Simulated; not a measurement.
## Single-point calculation of CH₇GeNO

System: CH₇GeNO.
Method: RKS PBE0-D4/def2-TZVPP.

The geometry is a transition state. The reaction was set up to form O2–H5 and to break Ge1–O2 and N3–H5 (atoms counted from 1 in the order of the input); sticks are drawn by distance alone. The geometry comes from this level: PBE0-D4/def2-TZVP.

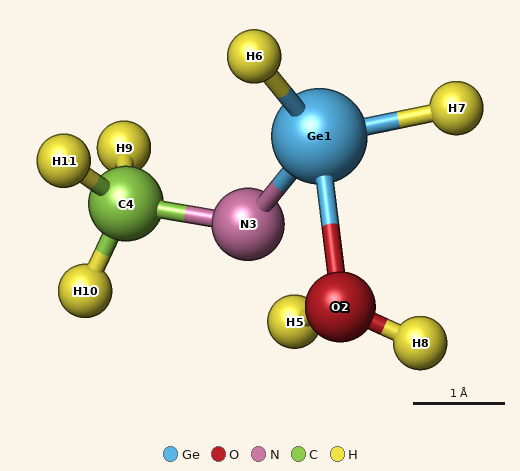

The input geometry (ball-and-stick view, seen at a tilt; atoms are numbered from 1 in the order of the input). Sticks mark near contacts.

**Summary**

| quantity | value |
| --- | --- |
| outcome | converged |
| total energy | −61194.3130 eV |
| mean-field energy | −61194.1510 eV |
| dispersion energy | −0.1620 eV |
| SCF solution under orbital rotations | stable |
| HOMO | −5.74 eV |
| LUMO | −0.67 eV |
| hardware | 8 threads of Arm Neoverse V1, 23 GiB of memory available, shared host |
| wall time | 1.9 s (CPU time 13 s) |
| peak memory | 0.59 GiB |

**Input file**
```yaml
crystal:
  periodic: [false, false, false]
  atoms:
    - {symbol: Ge, position_ang: [0.045531, 1.124239, 0.520831]}
    - {symbol: O, position_ang: [1.971299, 0.386070, 0.269845]}
    - {symbol: N, position_ang: [-0.278817, -0.140958, -0.635526]}
    - {symbol: C, position_ang: [-1.249707, -1.191338, -0.437673]}
    - {symbol: H, position_ang: [1.361793, -0.192821, -0.362310]}
    - {symbol: H, position_ang: [-0.260162, 1.058123, 2.036012]}
    - {symbol: H, position_ang: [0.387350, 2.558431, 0.074155]}
    - {symbol: H, position_ang: [2.589409, 0.916756, -0.247960]}
    - {symbol: H, position_ang: [-2.222894, -0.949455, -0.885968]}
    - {symbol: H, position_ang: [-0.901700, -2.099693, -0.942684]}
    - {symbol: H, position_ang: [-1.442002, -1.469155, 0.611179]}
basis:
  gaussian: {orbitals: def2-TZVPP}
hamiltonian: {xc: pbe0, dispersion: d4}
output: {orbitals: {seedname: orbitals}}
```

Command:
```bash
dft run in.yaml --threads 8 --pin off --events-out ev --progress --plain --max-ram 19148MiB
```

**What the program printed**
```
Functional definition: PBE0
  name "PBE0"
  cite "Adamo & Barone, J. Chem. Phys. 110, 6158 (1999) doi:10.1063/1.478522"
  cite "Perdew, Burke & Ernzerhof, Phys. Rev. Lett. 77, 3865 (1996) doi:10.1103/PhysRevLett.77.3865"
  parent pbe
  parameter a = 0.25
  parameter kappa = 0.804
  parameter beta = 0.06672455060314922
  exchange = (1 - a)*pbe_x(kappa = kappa, mu = beta*pi^2/3) + a*exact_x
  correlation = pbe_c(beta = beta)
1300 factors; their error is unknown
mean field evaluation 1: about -61181.3931 eV, gradient 8.0e1 eV
mean field evaluation 2: about -61114.9666 eV, gradient 1.7e2 eV
mean field evaluation 4: about -61193.3840 eV, gradient 1.7e1 eV
mean field evaluation 8: about -61193.8809 eV, gradient 8.2e-2 eV
mean field evaluation 16: about -61194.1510 eV, gradient 5.4e-5 eV
mean field -61194.15097044 eV, -2248.8435692784 hartree, gradient 5.4e-5 eV, S^2 0.000000; 0 other end points of the search recorded, 0 dependent functions left out
reference -61194.15100291 eV, -2248.8435704714 hartree; 30, 30 occupied and 209, 209 virtual orbitals, 1300 factors
Total energy: -61194.31304019 eV, -2248.8495252319 hartree
```

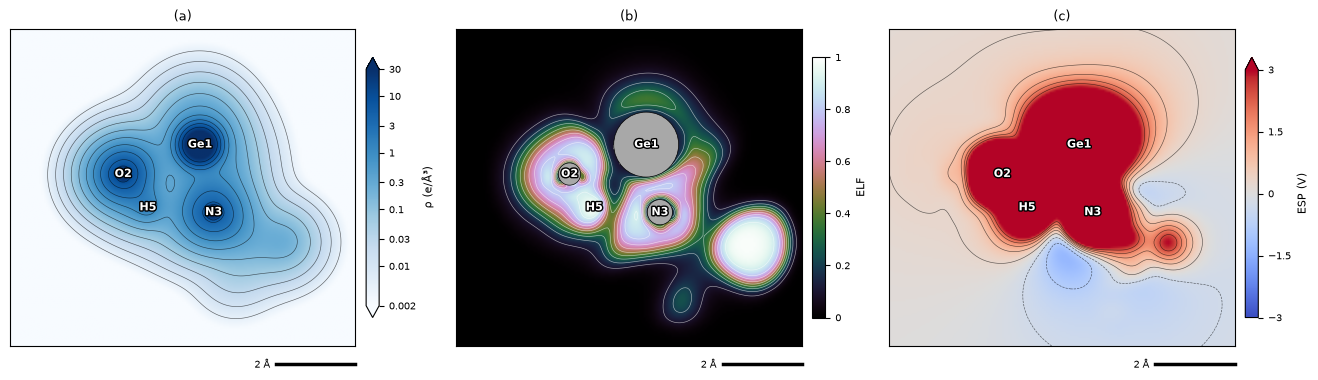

(a) total electron density; (b) ELF; (c) molecular electrostatic potential on the plane of atoms O2, Ge1 and N3. Grey discs, where drawn, cover atomic cores. Atoms in the plane: Ge, O, N and H. Ge–N (1.74 Å): ρ is about 1.2 e/Å³ halfway; the ELF peaks at about 0.80 in the valence shell of N, 0.6 Å from its nucleus, and is about 0.40 at the midpoint. Ge–O (2.08 Å): ρ is about 0.49 e/Å³ halfway; the ELF peaks at about 0.85 in the valence shell of O, 0.6 Å from its nucleus, and is about 0.30 at the midpoint.

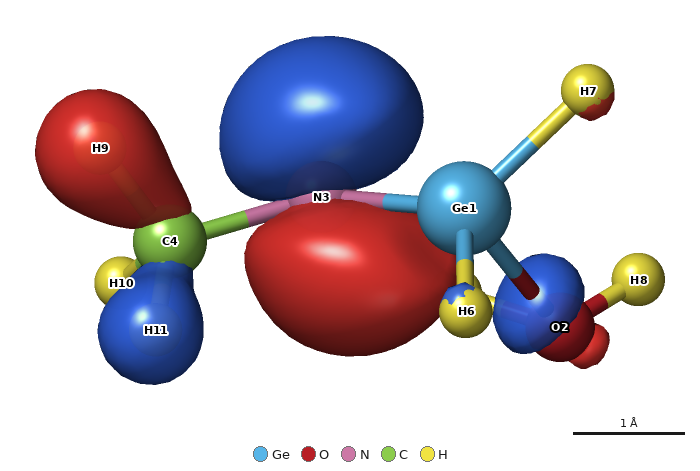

One frontier orbital at ±0.15 Å⁻³ᐟ² (red and blue are the two phases), seen from the side. The HOMO, at −5.74 eV.

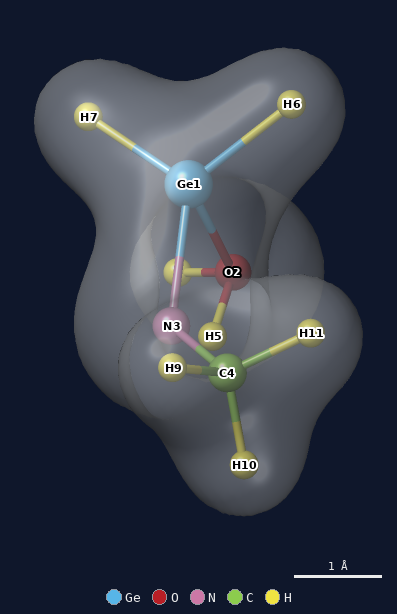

Isosurface of the electron density at 0.2 e/Å³ (grey), seen at an oblique angle. At this value the surface is in one piece. On the grid the lowest density along these lines, outside the cores, is 1.8 e/Å³ (C–N, 1.44 Å), 1.1 e/Å³ (Ge–N, 1.74 Å), 0.48 e/Å³ (Ge–O, 2.08 Å) and 2.5 e/Å³ (O–H, 0.97 Å).

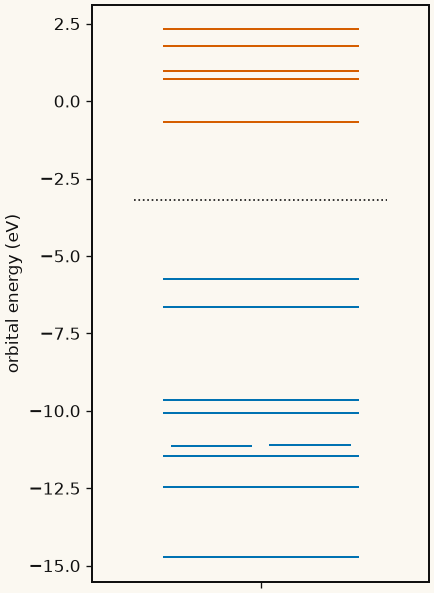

Orbital energies near the frontier; the dotted line parts filled from empty levels, and levels within 0.02 eV of each other stand side by side. Highest filled −5.74 eV, lowest empty −0.67 eV, 5.07 eV apart.
